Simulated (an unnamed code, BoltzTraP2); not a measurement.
# NaCrO2: deformation potentials from strained cells

Aim: how do the band edges of NaCrO2 move and split under small strains? The cell was relaxed beforehand at this level; its volume lies 3.4 % under that of the starting entry.

Method: DFT LDA+U, scalar-relativistic, plane waves, PAW, in the unnamed code.

## (1) Set-up

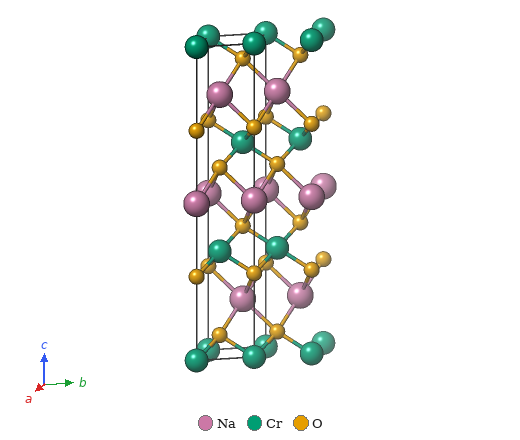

The cell as given, slightly off an axis (sodium pink, chromium teal, oxygen orange). 1×2×1 cells are drawn. This picture shows the conventional cell, with its axes. Bonds to atoms that aren't drawn are left out. Some periodic images of atoms are drawn too.

## (2) Tight relaxation

The runs that follow take small differences, which need a base closer to rest than an ordinary relaxation gives.

The input, input.yaml:

```yaml
crystal:
  lattice:
    - [1.4816894322, 0.8554537926, 5.1726518534]
    - [-1.4816894322, 0.8554537926, 5.1726518534]
    - [0.0, -1.7109075851, 5.1726518534]
  atoms:
    - { symbol: Na, position: [0.5, 0.5, 0.5] }
    - { symbol: Cr, position: [1.0, 0.0, 0.0], spin: 2.72 }
    - { symbol: O, position: [0.267195727, 0.267195727, 0.267195727] }
    - { symbol: O, position: [0.732804273, 0.732804273, 0.732804273] }
kpoints:
  mp_grid: { grid: [9, 9, 9] }
hamiltonian:
  xc: lda
  hubbard: { sites: [{ species: Cr, l: d, u_eff: 3.7 }] }
scf:
  occupations: { method: gaussian, width: 0.02 }
output:
  forces: true
  stress: true
  eigenvalues: true
  populations: true
magnetization:
  spin_polarized: true
relax:
  adjacent_minimum: "off"
  f_tol: 0.001
  max_steps: 60
  cell: { stress_tol: 0.01 }
```

Command:

```console
$ dft run input.yaml --threads 2 --pin off --max-ram 5120MiB --backend cpu --events-out ev --progress --plain --runs-dir out
```

Numbers of over 12 decimals in the logs are rounded to 6 here.

The log of the run:

```text
[...]
- { symbol: Cr, position: [1.0, 0.0, 0.0] }
    - { symbol: O, position: [0.267188, 0.267188, 0.267188] }
    - { symbol: O, position: [0.732812, 0.732812, 0.732812] }
--- Löwdin populations: 4 sites ---
  site symbol       q [e]    m [muB]
     0     Na      8.2753     0.0171
     1     Cr     12.8057     2.9792
     2      O      6.8789    -0.0141
     3      O      6.8789    -0.0141
  spilling = 0.004607 (of n_electrons = 35.000000)
[key lines of the parts left out:]
SCF converged after 6 iterations
Magnetization: 3.0000 μB (19.0000 up, 16.0000 down)
Free energy (F): -5900.637588 eV
Fermi energy:    11.136460 eV
P = ⅓ Tr σ = 0.0000 GPa (0.000 kbar)
```

Run time: 12 s. Hardware: 2 threads of AMD EPYC 9B45 (Zen 5), shared host; peak memory 0.56 GiB; 23 s of CPU time.

Little changed from the start: no atom moved by 0.005 Å and no cell edge by 0.1 %.

Numbers from this step:

```yaml
free_energy: -5900.6376 eV
magnetization: 3.000 μB
absolute_magnetization: 3.157 μB
site_moments: 3.13e-5, 2.474, -0.01928, -0.01928 μB
pressure: 3.05e-5 GPa
energy_per_atom: -1475.1594 eV
volume_per_atom: 9.834 Å³
gap_by_spin: 2.763, 4.479 eV
vbm_k: 0.4444, 0.4444, -0.4444
cbm_k: 0.2222, 0.2222, 0.4444
gap_on_the_ground_state_mesh: 2.763 eV
direct_gap_on_the_ground_state_mesh: 2.794 eV
```

## (3) Effective masses

The curvature is taken from levels at small steps around each extremum, in 13 directions and at two step lengths.

The input, input.yaml:

```yaml
crystal:
  lattice:
    - [1.4816443606, 0.8554277705, 5.1724895618]
    - [-1.4816443606, 0.8554277705, 5.1724895618]
    - [0.0, -1.7108555409, 5.1724895618]
  atoms:
    - { symbol: Na, position: [0.5, 0.5, 0.5] }
    - { symbol: Cr, position: [1.0, 0.0, 0.0], spin: 2.72 }
    - { symbol: O, position: [0.267187893, 0.267187893, 0.267187893] }
    - { symbol: O, position: [0.732812107, 0.732812107, 0.732812107] }
kpoints:
  mp_grid: { grid: [9, 9, 9] }
hamiltonian:
  xc: lda
  hubbard: { sites: [{ species: Cr, l: d, u_eff: 3.7 }] }
scf:
  occupations: { method: gaussian, width: 0.01 }
  n_extra_bands: 10
output:
  eigenvalues: true
  populations: true
  eigenstates:
    kpoints:
      - [0.248971705, 0.248971705, -0.49278419]
      - [0.250858193, 0.247085217, -0.49278419]
      - [0.250060869, 0.250060869, -0.494962519]
      - [0.255557523, 0.255557523, -0.486198371]
      - [0.251075809, 0.248407912, -0.494324501]
      - [0.249535498, 0.246867601, -0.491243879]
      - [0.25496253, 0.252294633, -0.488127313]
      - [0.245648777, 0.24298088, -0.497441066]
      [... 257 more points cut here ...]
magnetization:
  spin_polarized: true
checkpoint:
  read: start.run
  write: ck
  compress: false
  write_wavefunctions: false
  write_every: 100000
```

The log of the run:

```text
[...]
Crystal: 4 atoms, lattice volume = 39.335 Å³
Basis set: ecut = 420 eV, 767 PW (Γ), FFT grids on a1−a3, a2−a3, a3
Bands: 28, of which v1, the nominal top of the filled ones, is band 18 counted from 1 (17 counted from 0)
Symmetry: 12 space group operations
[...]
k-points: 85 of 729
[...]
k-point 84 ↓: bands = [... 14 lower, 7.8442, 8.1896, 13.5300, 13.7729, 14.2280, 14.8488, 15.4019, 16.7556, ... 6 higher]
Occupation matrices written to <dir>
--- Löwdin populations: 4 sites ---
  site symbol       q [e]    m [muB]
     0     Na      8.2753     0.0171
     1     Cr     12.8057     2.9792
     2      O      6.8789    -0.0141
     3      O      6.8789    -0.0141
  spilling = 0.004607 (of n_electrons = 35.000000)
[key lines of the parts left out:]
SCF converged after 2 iterations
Magnetization: 3.0000 μB (19.0000 up, 16.0000 down)
Free energy (F): -5900.637588 eV
Fermi energy:    11.136461 eV
```

The job ended after 4.9 s (2 threads; peak memory 0.64 GiB).

This step gave:

```yaml
site_moments: 3.13e-5, 2.474, -0.01927, -0.01927 μB
gap: 2.682 eV
least_direct_gap_at_the_extrema: 2.801 eV
```

Principal masses from central differences at 0.008 and 0.03 1/Å; none where several bands meet, where no mass tensor could be fitted or where the gap at the point is too small for a parabola. Band extrema:

```
      band             point      k1      k2       k3  valleys in the zone  degeneracy  E - E_VBM (eV)  direct gap there (eV)  m1 (m_e)  m2 (m_e)  m3 (m_e)  DOS mass of one valley (m_e)  conductivity mass (m_e)  non-parabolicity (1/eV)
conduction  (0.25,0.25,0.51)   0.249   0.249  -0.4928                    6           1           2.682                  2.801     0.674      1.21      1.36                          1.04                    0.985                        -
conduction                 F       0    -0.5     -0.5                    3           1           3.095                  3.761     0.828      1.61      4.02                          1.75                     1.44                        -
conduction        Γ-S_0 0.68       0  0.2327  -0.2327                    6           1           3.122                   3.32      1.14      2.73      5.68                           2.6                     2.11                        -
   valence  (0.39,0.39,0.55)  0.3896  0.3896  -0.4502                    6           1               0                  3.022      1.57       3.6      6.84                          3.38                     2.83                        -
   valence        Γ-S_0 0.68       0  0.2313  -0.2313                    6           1         -0.1972                   3.32      1.23      2.63       4.6                          2.46                     2.13                        -
```

The refined gap is 2.682 eV, 81 meV under the value on the ground-state mesh, which misses an extremum.

## (4) Strained cell: uniform, +0.5 %

Uniform scaling of the cell gives the volume potentials and the stiffness against it.

The cell differs from the one that the last finished run ended in (a 5.448 → 5.475 Å, b 5.448 → 5.475 Å, c 5.448 → 5.475 Å).

The input, input.yaml:

```yaml
crystal:
  lattice:
    - [1.4890525824, 0.8597049093, 5.1983520096]
    - [-1.4890525824, 0.8597049093, 5.1983520096]
    - [0.0, -1.7194098186, 5.1983520097]
  atoms:
    - { symbol: Na, position: [0.5, 0.5, 0.5] }
    - { symbol: Cr, position: [1.0, 0.0, 0.0], spin: 2.72 }
    - { symbol: O, position: [0.267187893, 0.267187893, 0.267187893] }
    - { symbol: O, position: [0.732812107, 0.732812107, 0.732812107] }
kpoints:
  mp_grid: { grid: [9, 9, 9] }
hamiltonian:
  xc: lda
  hubbard: { sites: [{ species: Cr, l: d, u_eff: 3.7 }] }
scf:
  occupations: { method: gaussian, width: 0.01 }
  n_extra_bands: 7
output:
  forces: true
  stress: true
  eigenvalues: true
  populations: true
  eigenstates:
    kpoints:
      - [-0.248971705, -0.248971705, 0.49278419]
      - [-0.248971705, 0.49278419, -0.248971705]
      - [0.49278419, -0.248971705, -0.248971705]
      - [0.0, 0.5, 0.5]
      - [0.5, 0.0, 0.5]
      - [0.5, 0.5, 0.0]
      - [0.0, -0.23271032, 0.23271032]
      - [-0.23271032, 0.0, 0.23271032]
      - [-0.23271032, 0.23271032, 0.0]
      - [-0.389614685, -0.389614685, 0.450168734]
      - [-0.389614685, 0.450168734, -0.389614685]
      - [0.450168734, -0.389614685, -0.389614685]
  write_potential: true
  volumetric_format: npy
magnetization:
  spin_polarized: true
relax:
  adjacent_minimum: "off"
  f_tol: 0.002
  max_steps: 30
```

The log of the run:

```text
[...]
- { symbol: Cr, position: [1.0, 5.551115123125783e-17, 0.0] }
    - { symbol: O, position: [0.267643, 0.267643, 0.267643] }
    - { symbol: O, position: [0.732357, 0.732357, 0.732357] }
--- Löwdin populations: 4 sites ---
  site symbol       q [e]    m [muB]
     0     Na      8.2767     0.0170
     1     Cr     12.8010     2.9874
     2      O      6.8798    -0.0184
     3      O      6.8798    -0.0184
  spilling = 0.004651 (of n_electrons = 35.000000)
[key lines of the parts left out:]
SCF converged after 4 iterations
Magnetization: 3.0000 μB (19.0000 up, 16.0000 down)
Free energy (F): -5900.633648 eV
Fermi energy:    10.890554 eV
P = ⅓ Tr σ = -2.1263 GPa (-21.263 kbar)
```

Wall time 12 s (2 threads); peak memory 0.57 GiB; 22 s of CPU time.

Relaxation path:

```
step  energy less that of the first step (eV)  largest force component (eV/Å)
   1                                   0.0000                          0.1288
   2                                  -0.0008                          0.0511
   3                                  -0.0009                          0.0001
   4                                  -0.0009                          0.0002
```

Forces are held to the 12 operations that the run works with; a distortion that breaks them can't arise in this run.

Final coordinates:

```
Na Cr O
1.0
     1.48905    0.85970    5.19835
    -1.48905    0.85970    5.19835
     0.00000   -1.71941    5.19835
Na Cr O
1 1 2
Direct
  0.50000 0.50000 0.50000
  0.00000 0.00000 0.00000
  0.26764 0.26764 0.26764
  0.73236 0.73236 0.73236
```

From the run's Fermi level; bands 1 to 35 are filled; both spin channels merged, filled and empty levels each in order. Levels at the listed points:

```
     k1       k2       k3  band 33 (eV)  band 34 (eV)  band 35 (eV)  band 36 (eV)  band 37 (eV)  band 38 (eV)
 -0.249   -0.249   0.4928        -2.653        -2.047        -1.464         1.308         2.197         2.291
 -0.249   0.4928   -0.249        -2.653        -2.047        -1.464         1.308         2.197         2.291
 0.4928   -0.249   -0.249        -2.653        -2.047        -1.464         1.308         2.197         2.291
      0      0.5      0.5        -2.878        -2.596        -2.019          1.81         2.125         2.385
    0.5        0      0.5        -2.878        -2.596        -2.019          1.81         2.125         2.385
    0.5      0.5        0        -2.878        -2.596        -2.019          1.81         2.125         2.385
      0  -0.2327   0.2327        -2.494        -2.346        -1.534         1.758         2.084         2.748
-0.2327        0   0.2327        -2.494        -2.346        -1.534         1.758         2.084         2.748
-0.2327   0.2327        0        -2.494        -2.346        -1.534         1.758         2.084         2.748
-0.3896  -0.3896   0.4502        -2.697        -2.171        -1.337          1.66         2.348          2.36
-0.3896   0.4502  -0.3896        -2.697        -2.171        -1.337          1.66         2.348          2.36
 0.4502  -0.3896  -0.3896        -2.697        -2.171        -1.337          1.66         2.348          2.36
```

The pressure is -2.13 GPa.

## (5) Strained cell: uniform, -0.5 %

The same strain reversed: the difference of the two runs gives the linear term.

The cell differs from the one that the last finished run ended in (a 5.475 → 5.421 Å, b 5.475 → 5.421 Å, c 5.475 → 5.421 Å).

Changes to input.yaml since step 4:

```diff
@@ -2,5 +2,5 @@
   lattice:
-    - [1.4890525824, 0.8597049093, 5.1983520096]
-    - [-1.4890525824, 0.8597049093, 5.1983520096]
-    - [0.0, -1.7194098186, 5.1983520097]
+    - [1.4742361388, 0.8511506316, 5.146627114]
+    - [-1.4742361388, 0.8511506316, 5.146627114]
+    - [0.0, -1.7023012632, 5.146627114]
   atoms:
```

The log of the run:

```text
[...]
Crystal: 4 atoms, lattice volume = 38.748 Å³
Basis set: ecut = 420 eV, 755 PW (Γ), FFT grids on a1−a2, a2, −a2+a3
Bands: 25, of which v1, the nominal top of the filled ones, is band 18 counted from 1 (17 counted from 0)
Symmetry: 12 space group operations
[...]
k-points: 85 of 729
[...]
- { symbol: Cr, position: [1.0, 0.0, -5.551115123125783e-17] }
    - { symbol: O, position: [0.266734, 0.266734, 0.266734] }
    - { symbol: O, position: [0.733266, 0.733266, 0.733266] }
--- Löwdin populations: 4 sites ---
  site symbol       q [e]    m [muB]
     0     Na      8.2740     0.0172
     1     Cr     12.8105     2.9711
     2      O      6.8779    -0.0097
     3      O      6.8779    -0.0097
  spilling = 0.004564 (of n_electrons = 35.000000)
[key lines of the parts left out:]
SCF converged after 4 iterations
Magnetization: 3.0000 μB (19.0000 up, 16.0000 down)
Free energy (F): -5900.633428 eV
Fermi energy:    11.387469 eV
P = ⅓ Tr σ = 2.2821 GPa (22.821 kbar)
```

The job ended after 12 s (2 threads; peak memory 0.56 GiB).

The steps of the relaxation:

```
step  energy less that of the first step (eV)  largest force component (eV/Å)
   1                                   0.0000                          0.1359
   2                                  -0.0008                          0.0562
   3                                  -0.0010                          0.0002
   4                                  -0.0010                          0.0003
```

Forces are held to the 12 operations that the run works with; a distortion that breaks them can't arise in this run.

The relaxed structure:

```cif
data_structure
_symmetry_space_group_name_H-M 'P 1'
_symmetry_Int_Tables_number 1
_cell_length_a 5.4208
_cell_length_b 5.4208
_cell_length_c 5.4208
_cell_angle_alpha 31.561
_cell_angle_beta 31.561
_cell_angle_gamma 31.561
_cell_volume 38.75
loop_
_atom_site_label
_atom_site_type_symbol
_atom_site_fract_x
_atom_site_fract_y
_atom_site_fract_z
_atom_site_occupancy
Na1 Na 0.50000 0.50000 0.50000 1
Cr2 Cr 0.00000 0.00000 0.00000 1
O3 O 0.26673 0.26673 0.26673 1
O4 O 0.73327 0.73327 0.73327 1
```

From the run's Fermi level; bands 1 to 35 are filled; both spin channels merged, filled and empty levels each in order. Levels at the listed points:

```
     k1       k2       k3  band 33 (eV)  band 34 (eV)  band 35 (eV)  band 36 (eV)  band 37 (eV)  band 38 (eV)
 -0.249   -0.249   0.4928        -2.744        -2.083        -1.478         1.352         2.091         2.305
 -0.249   0.4928   -0.249        -2.744        -2.083        -1.478         1.352         2.091         2.305
 0.4928   -0.249   -0.249        -2.744        -2.083        -1.478         1.352         2.091         2.305
      0      0.5      0.5        -2.978        -2.603        -2.014         1.675         2.206         2.411
    0.5        0      0.5        -2.978        -2.603        -2.014         1.675         2.206         2.411
    0.5      0.5        0        -2.978        -2.603        -2.014         1.675         2.206         2.411
      0  -0.2327   0.2327        -2.541        -2.335        -1.565         1.783         2.152         2.688
-0.2327        0   0.2327        -2.541        -2.335        -1.565         1.783         2.152         2.688
-0.2327   0.2327        0        -2.541        -2.335        -1.565         1.783         2.152         2.688
-0.3896  -0.3896   0.4502        -2.757        -2.224        -1.367         1.681         2.274         2.358
-0.3896   0.4502  -0.3896        -2.757        -2.224        -1.367         1.681         2.274         2.358
 0.4502  -0.3896  -0.3896        -2.757        -2.224        -1.367         1.681         2.274         2.358
```

The pressure is 2.28 GPa.

## (6) Strained cell: along x, +0.5 %

A stretch along x gives the potentials and stresses for that axis.

Changes to input.yaml since step 5:

```diff
@@ -2,5 +2,5 @@
   lattice:
-    - [1.4742361388, 0.8511506316, 5.146627114]
-    - [-1.4742361388, 0.8511506316, 5.146627114]
-    - [0.0, -1.7023012632, 5.146627114]
+    - [1.4890525824, 0.8554277705, 5.1724895618]
+    - [-1.4890525824, 0.8554277705, 5.1724895618]
+    - [0.0, -1.7108555409, 5.1724895618]
   atoms:
```

The log of the run:

```text
[...]
Crystal: 4 atoms, lattice volume = 39.532 Å³
Basis set: ecut = 420 eV, 767 PW (Γ), FFT grids on a1−a2, a2, −a2+a3
Bands: 25, of which v1, the nominal top of the filled ones, is band 18 counted from 1 (17 counted from 0)
Symmetry: 4 space group operations
[...]
k-points: 205 of 729
[...]
- { symbol: Cr, position: [1.0, 0.0, 0.0] }
    - { symbol: O, position: [0.267580, 0.267580, 0.266825] }
    - { symbol: O, position: [0.732420, 0.732420, 0.733175] }
--- Löwdin populations: 4 sites ---
  site symbol       q [e]    m [muB]
     0     Na      8.2758     0.0169
     1     Cr     12.8039     2.9828
     2      O      6.8792    -0.0159
     3      O      6.8792    -0.0159
  spilling = 0.004623 (of n_electrons = 35.000000)
[key lines of the parts left out:]
SCF converged after 4 iterations
Magnetization: 3.0000 μB (19.0000 up, 16.0000 down)
Free energy (F): -5900.636587 eV
Fermi energy:    11.048044 eV
P = ⅓ Tr σ = -0.7896 GPa (-7.896 kbar)
```

The job ended after 27 s (2 threads; peak memory 0.82 GiB; 52 s of CPU time).

No atom moved by 0.005 Å in the relaxation.

From the run's Fermi level; bands 1 to 35 are filled; both spin channels merged, filled and empty levels each in order. Levels at the listed points:

```
     k1       k2       k3  band 33 (eV)  band 34 (eV)  band 35 (eV)  band 36 (eV)  band 37 (eV)  band 38 (eV)
 -0.249   -0.249   0.4928        -2.674        -2.062        -1.465         1.332         2.174         2.291
 -0.249   0.4928   -0.249        -2.678         -2.06        -1.471         1.317         2.164         2.298
 0.4928   -0.249   -0.249        -2.678         -2.06        -1.471         1.317         2.164         2.298
      0      0.5      0.5          -2.9        -2.605        -2.029          1.77         2.135         2.394
    0.5        0      0.5          -2.9        -2.605        -2.029          1.77         2.135         2.394
    0.5      0.5        0        -2.917        -2.596        -2.011         1.776         2.163          2.39
      0  -0.2327   0.2327        -2.509        -2.338        -1.545         1.759         2.112         2.728
-0.2327        0   0.2327        -2.509        -2.338        -1.545         1.759         2.112         2.728
-0.2327   0.2327        0        -2.504        -2.369        -1.538         1.777         2.079         2.734
-0.3896  -0.3896   0.4502        -2.712        -2.193        -1.344         1.676         2.341         2.346
-0.3896   0.4502  -0.3896        -2.719        -2.188        -1.345         1.666          2.33         2.354
 0.4502  -0.3896  -0.3896        -2.719        -2.188        -1.345         1.666          2.33         2.354
```

(Continued in part 2 of 2.)

[Launcher and loader lines and one remark on files are left out of these logs.]

[Logs are printed without paths, hosts, clocks, repeated set-up lines and the standing remarks that a program may print on its own settings, such as how far it seeks lower states.]

[Hosts, paths, dates, database ids (printed as entryN), source tags and the programs' standing remarks are cut or masked in the printed files.]
